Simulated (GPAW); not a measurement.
# The Ti K absorption edge of TiAu beside the emission into the same level

TiAu, cubic, space group Pm3̄m (No. 221), with a = 3.254 Å. The nearest neighbours of the Ti atom in question are eight Au at 2.82 Å and six Ti at 3.25 Å. GPAW gave the spectrum, with LDA and dipole transitions into the empty bands. The core level stays filled, so the final states are those of the ground state. Each line is drawn as a Gaussian of 0.94 eV full width that widens to 3.5 eV at 25 eV.

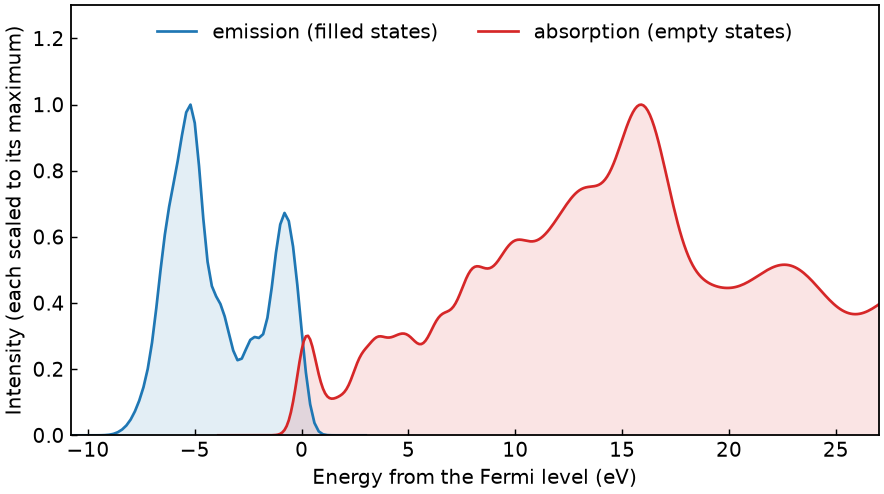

The emission is strongest 5.2 eV below the Fermi level, the absorption 15.9 eV above it. There is no gap on the mesh used, so the filled and empty parts meet. Both parts show the p character at the Ti atom: emission that of the filled bands, absorption that of the empty ones. Such bands belong to the neighbours as well. Quadrupole transitions into the 3d states, which add to the pre-edge, are left out. The missing core hole would change the absorption, in the first few eV most of all.

Values given without a source come from calculations.

What the underlying runs cost (GPAW, LDA, TiAu, 2 atoms, cutoff 430 eV), all on 4 MPI ranks of Intel Xeon Platinum 8488C (Sapphire Rapids), shared host:

| run | k-mesh | spectrum's k-mesh | empty bands | wall time |
| --- | --- | --- | --- | --- |
| SCF | 8×8×8 | – | – | 5.4 s |
| core-level spectrum | 10×10×10 | 8×8×8 | 29 | 11 s |
